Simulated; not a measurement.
## Al2O3 (R-3c):Te_O, thermodynamic levels from a 80-atom cell

Charge states of Te_O in Al2O3 (R-3c), set against the band edges. Model: a cell of 80 host atoms with 1 O taken out and 1 Te put in.

Method: place-levels on PBEsol runs: charge-transition levels and formation energies with image-charge correction and potential alignment at the atomic sites; PAW set soft_1.

**Measured values to reproduce.**

“Multi-petahertz electron interference in Cr:Al2O3 solid-state material” (2018, pmc:5906618) quotes from earlier work for Al2O3, alpha (corundum) (high-purity reference sample): band gap (optical band gap of host from absorption) 8.7 eV [literature value quoted for a high-purity sample; optical absorption edge, temperature …].

### Step 1. Starting point

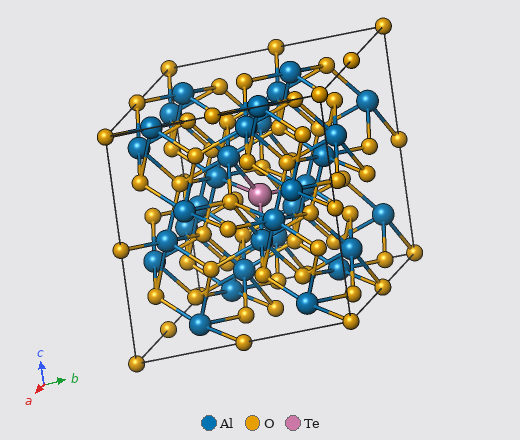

The cell as given, slightly off an axis (aluminium blue, oxygen orange, tellurium pink). Bonds to atoms that aren't drawn are left out. Some periodic images of atoms are drawn too.

The cell holds 80 atoms: 32 Al, 47 O and 1 Te. Cell: a = 10.278 Å, b = 10.278 Å, c = 10.278 Å, α = 55.3°, β = 55.3°, γ = 55.3°. It derives from Al2O3 (space group R-3c). Nearest the centre at fractional (0.625, 0.278, 0.472): Te49 at 0.00 Å, Al2 at 1.86 Å, Al41 at 1.86 Å, Al53 at 1.97 Å, Al54 at 1.97 Å, O16 at 2.53 Å, O80 at 2.53 Å, O58 at 2.62 Å.

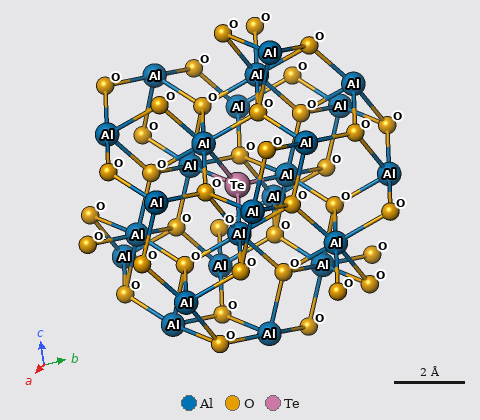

The atoms within 5 Å of the centre.

Screening for the image-charge correction: ε∞ = (3.29, 3.29, 3.26), ε0 = (9.66, 9.66, 11.75), from a response run on this crystal (DFPT, PBEsol) at that run's own cell.

The cell's shortest repeat is 9.5 Å.

### Step 2. What was run first

A transition level is the Fermi level at which two charge states cost the same, so each charge needs its own total energy, at its own relaxed structure.

Random displacements of about 0.05 Å break the site symmetry at the start, so that the relaxation can reach a distorted minimum if there is one. Forces are taken at one point at (¼, ¼, ¼). The cell holds 1 electron more than the neutral one, with a uniform background that keeps it neutral on the whole. The electron count is odd, so at least one spin is unpaired; this run locks the moment at 1 μB.

The sampling was tested on the host first: at the k-points planned (1x1x1 shifted 0.25 0.25 0.25) its energy lies 0.004 eV an atom from the dense-mesh value, under the bound of 0.02 eV set for this test; that bounds the host's error, not the defect's.

One state's input; the others differ in charge, spin, start and seed, and in occupations where the table says so.

qm1_M1.relax/input.yaml reads:

```yaml
crystal:
  lattice:
    - [4.77330533, 2.75586912, 8.67524507]
    - [-4.77330533, 2.75586912, 8.67524507]
    - [0.0, -5.51173823, 8.67524507]
  atoms:
    - { symbol: Al, position: [0.3239766, 0.3239766, 0.3239766] }
    - { symbol: Al, position: [0.4260234, 0.4260234, 0.4260234] }
[... 8 atom lines left out ...]
    - { symbol: Al, position: [0.3239766, 0.3239766, 0.8239766] }
[... 4 atom lines left out ...]
    - { symbol: O, position: [0.47208415, 0.125, 0.77791585] }
[... 1 atom line left out ...]
    - { symbol: O, position: [0.375, 0.22208415, 0.52791585] }
[... 1 atom line left out ...]
    - { symbol: O, position: [0.27791585, 0.47208415, 0.625] }
[... 5 atom lines left out ...]
    - { symbol: O, position: [0.47208415, 0.625, 0.27791585] }
[... 14 atom lines left out ...]
    - { symbol: Al, position: [0.8239766, 0.3239766, 0.3239766] }
[... 3 atom lines left out ...]
    - { symbol: O, position: [0.72208415, 0.02791585, 0.375] }
    - { symbol: O, position: [0.97208415, 0.125, 0.27791585] }
    - { symbol: O, position: [0.52791585, 0.375, 0.22208415] }
[... 1 atom line left out ...]
    - { symbol: Te, position: [0.625, 0.27791585, 0.47208415] }
    - { symbol: O, position: [0.77791585, 0.47208415, 0.125] }
[... 2 atom lines left out ...]
    - { symbol: Al, position: [0.5739766, 0.0739766, 0.5739766] }
    - { symbol: Al, position: [0.6760234, 0.1760234, 0.6760234] }
[... 2 atom lines left out ...]
    - { symbol: O, position: [0.52791585, 0.375, 0.72208415] }
    - { symbol: O, position: [0.875, 0.22208415, 0.52791585] }
[... 3 atom lines left out ...]
    - { symbol: Al, position: [0.9260234, 0.9260234, 0.4260234] }
[... 2 atom lines left out ...]
    - { symbol: O, position: [0.72208415, 0.52791585, 0.375] }
[... 7 atom lines left out ...]
    - { symbol: Al, position: [0.5739766, 0.5739766, 0.5739766] }
[... 6 atom lines left out ...]
    - { symbol: O, position: [0.77791585, 0.97208415, 0.625] }
  host:
    repeats: [2, 2, 2]
    atoms:
      - { symbol: Al, position: [0.6479532, 0.6479532, 0.6479532] }
      - { symbol: Al, position: [0.8520468, 0.8520468, 0.8520468] }
      # ... 8 more atoms of the perfect host
total_charge: -1
basis:
  ecutwfc: 420
  xc_grid: 2
hamiltonian:
  xc: pbesol
  pseudopotentials: { kind: paw, paw: { folder: soft_1 }, xc_functional: pbe }
kpoints:
  mp_grid: { grid: [1, 1, 1], shift: [0.25, 0.25, 0.25] }
magnetization:
  spin_polarized: true
  initial_magnetization: 1
  spin_locking: { lock_magnetization: hard }
scf:
  occupations: { method: fixed }
  max_iter: 100
output:
  forces: true
  charged_corrections:
    epsilon: [3.29, 3.29, 3.26]
    static_epsilon: [9.66, 9.66, 11.75]
    defect_position: [0.625, 0.277916, 0.472084]
relax:
  f_tol: 0.02
  max_steps: 80
  random_displacement: { amplitude: 0.05, seed: 1569 }
checkpoint:
  write: "../qm1_M1.relax.run"
  compress: false
  write_wavefunctions: true
  write_every: 100000
```

Run with:

```console
$ dft run input.yaml --threads 4 --pin off --max-ram 7536MiB --backend cpu --events-out ev --progress --plain --runs-dir out
```

Defect states can disperse in a cell of this size, so the energy is taken again at a 2×2×2 shifted mesh, on the relaxed structure.

The run of this state that the levels use, under PBEsol:

qm1_M1.point/input.yaml reads:

```yaml
crystal:
  checkpoint: "../qm1_M1.relax.run"
  host: checkpoint
total_charge: -1
basis:
  ecutwfc: 420
  xc_grid: 2
hamiltonian:
  xc: pbesol
  pseudopotentials: { kind: paw, paw: { folder: soft_1 }, xc_functional: pbe }
kpoints:
  mp_grid: { grid: [2, 2, 2], shift: [0.5, 0.5, 0.5] }
magnetization:
  spin_polarized: true
  initial_magnetization: 1
  spin_locking: { lock_magnetization: hard }
scf:
  occupations: { method: fermi_dirac, width: 0.01 }
  max_iter: 100
output:
  forces: true
  eigenvalues: true
  charged_corrections:
    epsilon: [3.29, 3.29, 3.26]
    static_epsilon: [9.66, 9.66, 11.75]
    defect_position: [0.625, 0.277916, 0.472084]
  eigenstates: { localisation: true }
  populations: true
  efg: {}
  band_densities: [{ bands: [v1, v1] }, { bands: [c1, c1] }]
  write_density: true
  write_potential: true
  volumetric_format: npy
checkpoint:
  read: "../qm1_M1.relax.run"
  write: "../qm1_M1.point.run"
  compress: false
  write_wavefunctions: false
  write_every: 100000
```

Relaxations under PBEsol at one point at (¼, ¼, ¼); times on 4 threads of Arm Neoverse V1, shared host:

```
charge  moment (μB)  occupations    outcome  steps  largest displacement against the far atoms (Å)     time
    −1            1        fixed  converged      6                                            0.52  1.8 min
     0            0        fixed  converged      6                                            0.52     55 s
    +1            1        fixed  converged     14                                            1.12  4.2 min
```

Single points under PBEsol at a 2×2×2 shifted mesh; times on 4 threads of Arm Neoverse V1, shared host:

```
charge  moment (μB)  occupations    outcome     time
    −1            1  fermi-dirac  converged  2.6 min
     0            0  fermi-dirac  converged     67 s
    +1            1  fermi-dirac  converged  2.7 min
```

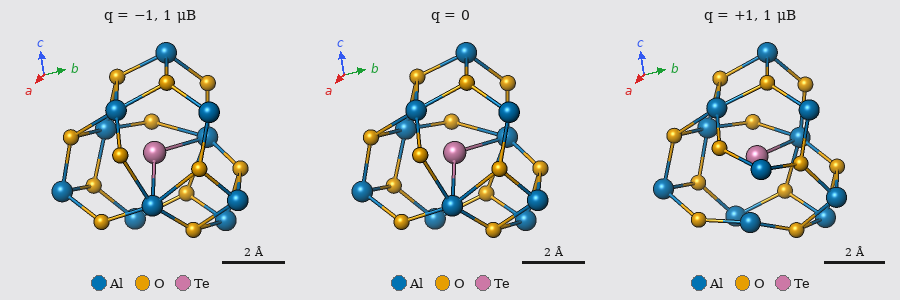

The structures near the centre after relaxation with PBEsol, by charge.

Distances (Å) from Te49 to the nearest atoms after relaxation with PBEsol:

```
charge  moment (μB)       1.       2.       3.       4.       5.      6.
    −1            1  Al 2.26  Al 2.26  Al 2.36  Al 2.36   O 2.77  O 2.77
     0            0  Al 2.26  Al 2.26  Al 2.35  Al 2.35   O 2.77  O 2.78
    +1            1  Al 2.34  Al 2.36  Al 2.38   O 2.40  Al 2.58  O 2.67
```

### Step 3. Levels against the band edges, PBEsol

A charged cell interacts with its images and the background, and its potential has another zero than the host's. place-levels removes the first by a point-charge model, screened by the static dielectric constant since the ions have relaxed around the charge, and the second by comparing potentials at atoms far from the defect.

The host is a run of the defect-free crystal in the same cutoffs, grids and k-points, so that basis and sampling errors cancel in part in the differences. The host is run in a cell of 10 atoms on a matching mesh. Its band edges are searched through the zone by a band path, so the gap is smaller than, or equal to, that on the mesh. Chemical potentials are energies per atom of O (O2 molecule) and Te (trigonal tellurium), run with the same functional and cutoff.

levels.point.yaml reads:

```yaml
host:
  run: host.point.run
states: [qm1_M1.point.run, q0.point.run, qp1_M1.point.run]
geometry_from:
  qm1_M1.point.run: qm1_M1.relax.run
  q0.point.run: q0.relax.run
  qp1_M1.point.run: qp1_M1.relax.run
  host.point.run: host.relax.run
chemical_potentials:
  O:
    energy: -558.291301
    dataset: <sha256 of the dataset>
  Te:
    energy: -6901.600714
    dataset: <sha256 of the dataset>
epsilon: [3.29, 3.29, 3.26]
static_epsilon: [9.66, 9.66, 11.75]
vertical:
  - { from: qm1_M1.point.run, to: qm1_M1.point_neutral.run }
  - { from: qp1_M1.point.run, to: qp1_M1.point_neutral.run }
```

Run with:

```console
$ dft place-levels levels.point.yaml -- --threads 4 --pin off --max-ram 7536MiB
```

Numbers of over 12 decimals in the logs are rounded to 6 here.

The program printed:

```text
[... repeated set-up lines and file paths are left out, and long positions are rounded to six places ...]
(+1/0) 2.746 eV above the valence edge, 3.293 eV under the conduction edge
(0/-1) 6.063 eV above the valence edge (+7.208 eV without the band-filling correction), in the conduction band
formation energy of charge +1: +11.441 eV with the Fermi level at the valence edge
formation energy of charge 0: +14.187 eV with the Fermi level at the valence edge
formation energy of charge -1: +20.250 eV with the Fermi level at the valence edge
vertical -1 to 0: no energy, since no alignment is typed
  the change from vertical[0].from (qm1_M1.point.run) to vertical[0].to (qm1_M1.point_neutral.run): by its potential at epsilon [3.29, 3.29, 3.26] it stands at 0.126 0.423 0.334, with an rms radius of about 5.8 Å (3.2 3.4 3.4 Å across the planes of the cell's [...]
vertical +1 to 0: no energy, since no alignment is typed
  the change from vertical[1].from (qp1_M1.point.run) to vertical[1].to (qp1_M1.point_neutral.run): by its potential at epsilon [3.29, 3.29, 3.26] it stands at 0.661 0.321 0.435, with an rms radius of about 1.7 Å (0.7 1.4 0.7 Å across the planes of the cell's [...]
  edges by pbesol, gap 6.038 eV; the host is sampled to repeats of 19.09 Å
  the defect's cells are sampled to repeats of 19.09 Å, like sampling
  charge +1: -50170.5367 eV with its correction of +0.605 eV, at epsilon [9.66, 9.66, 11.75], aligned at sites: +0.3761 eV, mean over 29 atomic sites at or beyond 4.77 Å from the defect at [0.6250, 0.2779, 0.4721], with -0.028280 for the charge's moments and [...]
  charge 0: +0.000 eV for its dipole among its images, +0.000 omitted
  charge -1: -50145.5726 eV with its correction of -0.316 eV, at epsilon [9.66, 9.66, 11.75], aligned at sites: +0.5446 eV, mean over 29 atomic sites at or beyond 4.77 Å from the defect at [0.6250, 0.2779, 0.4721], with +0.000000 for the charge's moments and [...]
  of states[2] (qp1_M1.point.run): its alignment with the host at atomic sites is doubtful: the mean over the far sites moves by -0.0731 eV from their farther parts to their nearer, more than 0.05 eV. [...]
  of states[0] (qm1_M1.point.run): it parts from the run at its places by a charge that spreads by about 3.4 Å along one vector (1.4 Å or more is wide), by its potential at epsilon [3.29, 3.29, 3.26], taken for that of held ions (one typed too small widens [...]
  of vertical[0].from (qm1_M1.point.run): its displacements don't fall off away from the defect: farther atoms stand 0.023 Å off the host's places. [...]
  of vertical[0].to (qm1_M1.point_neutral.run): its displacements don't fall off away from the defect: farther atoms stand 0.023 Å off the host's places. [...]
  of vertical[1].from (qp1_M1.point.run): its displacements don't fall off away from the defect: farther atoms stand 0.041 Å off the host's places. [...]
  of vertical[1].to (qp1_M1.point_neutral.run): its displacements don't fall off away from the defect: farther atoms stand 0.041 Å off the host's places. [...]
```

It took 0.38 s on 4 threads of Arm Neoverse V1, shared host.

Levels between the charges placed, in eV above the valence top:

```
        gap (eV)  (+1/0)  (0/−1)
PBEsol      6.04    2.75    6.06
```

Corrections by state:

```
charge  moment (μB)  image terms and alignment (eV)  band filling (eV)                                ε used  over the lowest of its charge, as the program ranks them, band filling apart (eV)
    +1          1.0                           0.605                  -  principal values (9.66, 9.66, 11.75)                                                                              0.000
     0          0.0                           0.000                  -                                     -                                                                              0.000
    −1          1.0                          -0.316             -1.145  principal values (9.66, 9.66, 11.75)                                                                              0.000
```

The charged structures listed were also run neutral, and place-levels reads from each pair, by the potential or the spins, how wide the charge is by which they differ; that can be the carrier of either run.

```
charge  rms radius (Å)  spread where it is widest against the cell (Å)  wide from (Å)  reading
    +1             1.7                                            1.35           1.36   narrow
    −1             5.8                                            3.40           1.36     wide
```

The neutral runs of these pairs need not share the spin of the lowest neutral state, and very wide values only mean spread over the cell.

From the program's caveats on the states, each cut to its opening words:

- charge +1 (1 μB): its alignment with the host at atomic sites is doubtful: the mean over the far sites moves by -0.0731 eV from their farther parts to their nearer, more than [...]
- charge +1 (1 μB): its displacements don't fall off away from the defect: farther atoms stand 0.041 Å off the host's places
- charge −1 (1 μB): it parts from the run at its places by a charge that spreads by about 3.4 Å along one vector (1.4 Å or more is wide), by its potential at epsilon [3.29, 3.29, [...]
- charge −1 (1 μB): a band-filling correction moves a carrier to the host's band edge, which changes its energy by -1.145 eV
- charge −1 (1 μB): its displacements don't fall off away from the defect: farther atoms stand 0.023 Å off the host's places
- charge −1 (1 μB): its moments are held at its close (magnetization.spin_locking), by a field of 0.423 eV a Bohr magneton, and its energy and levels are of the state that this [...]

The host's formation energy from the elements is -3.093 eV per atom; it sets how far the chemical potentials can move.

Limit set by the element alone; other compounds of these elements are not counted. Chemical potentials from the elements' reference states: Al 0.00 eV, O -5.15 eV, Te 0.00 eV. Formation energy by charge state (Al-rich; gap 6.04 eV):

```
charge  at valence top (eV)  at conduction bottom (eV)  correction included (eV)
    +1                 6.29                      12.32                      0.60
     0                 9.03                       9.03                      0.00
    −1                15.10                       9.06                     -1.46
```

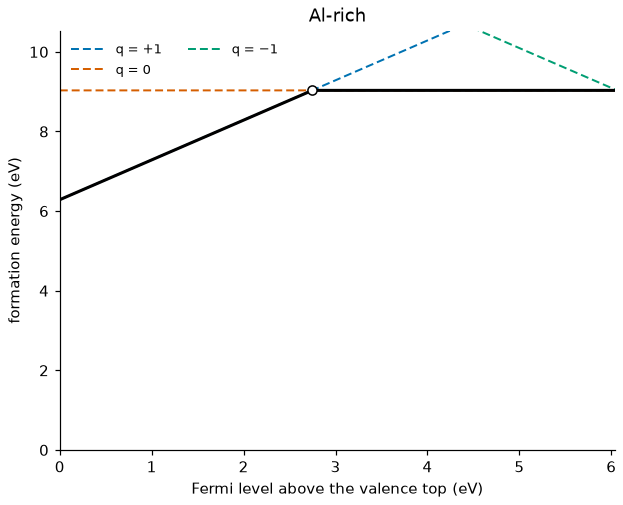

Formation energy against Fermi level; the thick line follows the lowest charge state and circles mark the transition levels.

Limit set by the element alone; other compounds of these elements are not counted. Chemical potentials from the elements' reference states: O 0.00 eV, Al -7.73 eV, Te 0.00 eV. Formation energies (O-rich), with the Fermi level at the valence top and at the conduction bottom (gap 6.04 eV):

```
charge  at valence top (eV)  at conduction bottom (eV)  correction included (eV)
    +1                11.44                      17.48                      0.60
     0                14.19                      14.19                      0.00
    −1                20.25                      14.21                     -1.46
```

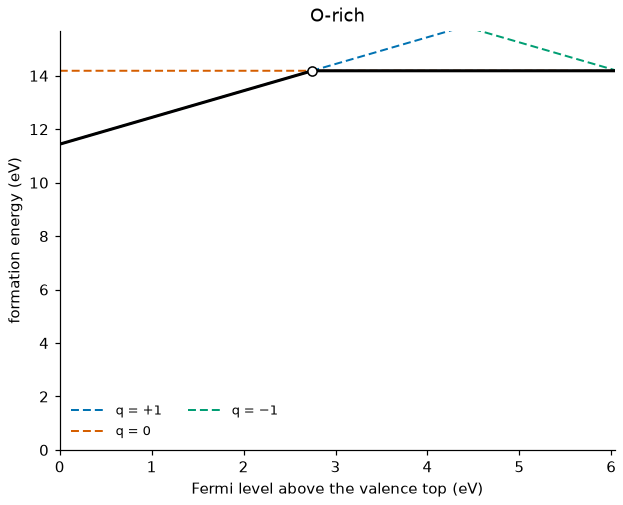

Formation energy against Fermi level; the thick line follows the lowest charge state and circles mark the transition levels.

Charge transition levels, in eV, zero at the valence-band top of the host:

```
      conduction bottom  valence top
Te_O               6.04         0.00
```

```
       level  energy (eV)
Te_O  (+1/0)         2.75
Te_O  (0/−1)         6.06
```

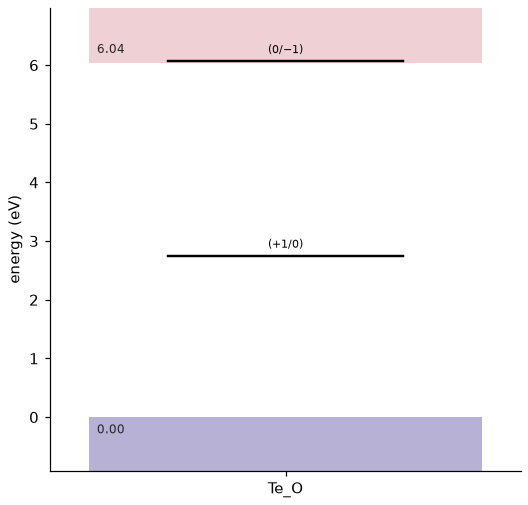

Charge transition levels. Shaded: valence and conduction bands.

### Step 4. Effect of the sampling

The relaxations' own energies give the levels at their sampling, for comparison.

levels.relax_mesh.yaml reads:

```yaml
host:
  run: host.relax.run
states: [qm1_M1.relax.run, q0.relax.run, qp1_M1.relax.run]
chemical_potentials:
  O:
    energy: -558.291301
    dataset: <sha256 of the dataset>
  Te:
    energy: -6901.600714
    dataset: <sha256 of the dataset>
```

Run with:

```console
$ dft place-levels levels.relax_mesh.yaml -- --threads 4 --pin off --max-ram 7536MiB
```

The program printed:

```text
(+1/0) 2.767 eV above the valence edge, 3.269 eV under the conduction edge
[...]
formation energy of charge +1: +11.446 eV with the Fermi level at the valence edge
formation energy of charge 0: +14.213 eV with the Fermi level at the valence edge
formation energy of charge -1: +20.278 eV with the Fermi level at the valence edge
  edges by pbesol, gap 6.036 eV; the host is sampled to repeats of 9.55 Å
[... the lines on each state left out ...]
```

It took 0.13 s on 4 threads.

Levels between neighbouring charges, in eV above the valence top:

```
                        gap (eV)  (+1/0)  (0/−1)
one point at (¼, ¼, ¼)      6.04    2.77    6.07
  a 2×2×2 shifted mesh      6.04    2.75    6.06
```

Going from one point at (¼, ¼, ¼) to a 2×2×2 shifted mesh moves the levels that carry no band-filling term by up to 0.02 eV and formation energies against the elements by up to 0.03 eV; band-filling terms, which differ between samplings, are in these energies.

### Step 5. Summary of results

- gap of the host: 6.04 eV (PBEsol)
- level (plus 1/0): 2.75 eV above the valence top
- level (0/minus 1): 6.06 eV above the valence top, past the conduction bottom (7.21 eV above the valence top without the band-filling term)
- lowest of the charges placed, just above the valence top (0.02 eV): +1
- lowest of the charges placed, just below the conduction bottom (0.02 eV): 0
- lowest formation energy at mid-gap of the charges run, Al-rich: 9.03 eV
- lowest formation energy at mid-gap of the charges run, O-rich: 14.19 eV

What this shows: Of the charges placed (−1, 0 and +1), the lowest changes at 2.75 eV (+1/0) above the valence top, in a gap of 6.04 eV. Charges above +1 were not placed, so these runs say nothing of levels that involve them. States placed: +1 at 1 μB; 0 at 0 μB; −1 at 1 μB. Other spin states or structures, where not listed, weren't placed. The program finds carriers beyond a band edge of the host and adds a band-filling term at charge −1 (-1.14 eV); steps to such a charge show no bound level, and a defect level inside a band would be read the same way. Te is taken at its element; compounds, which aren't counted here, bound the chemical potentials and would shift these formation energies. Going from one point at (¼, ¼, ¼) to a 2×2×2 shifted mesh moves the levels that carry no band-filling term by up to 0.02 eV and formation energies against the elements by up to 0.03 eV; band-filling terms, which differ between samplings, are in these energies. The program doubts the alignment of potentials for at least one state, a sign that the cell is small. Limits: PBEsol makes the gap too small and tends to spread out bound carriers; where a gas molecule sets a chemical potential or the host's formation energy, its binding is uncorrected; spin–orbit coupling, which can matter with heavy atoms, is left out.

Calculation against experiment:

| quantity | measured | PBEsol |
| --- | --- | --- |
| band gap (least gap of the host; the measured gap is an optical one, which needn't be the least gap) (eV) | 8.7 | 6.04 (-2.66 eV) |

Measured values from pmc:5906618 (2018).

Verdict: The band gap is off by -2.66 eV: a clear miss. Local and semilocal functionals usually give gaps below the measured ones. An optical gap can lie under the band gap by the exciton's binding. Zero-point and thermal motion shift the measured gap.

[Logs are printed without paths, hosts, clocks, repeated set-up lines and the standing remarks that a program may print on its own settings, such as how far it seeks lower states.]

[Hosts, paths, dates, database ids (printed as entryN), source tags and the programs' standing remarks are cut or masked in the printed files.]

[Where a table of states has a column of steps, it counts the stored structures, which are thinned; the runs took as many ionic steps or more.]

[A defect's name tells the site on which it was built; relaxed atoms can leave that site.]

[For some hosts the program warned that the k-mesh of the response run may be too coarse for force constants and the static dielectric constant; such warnings are not shown here.]
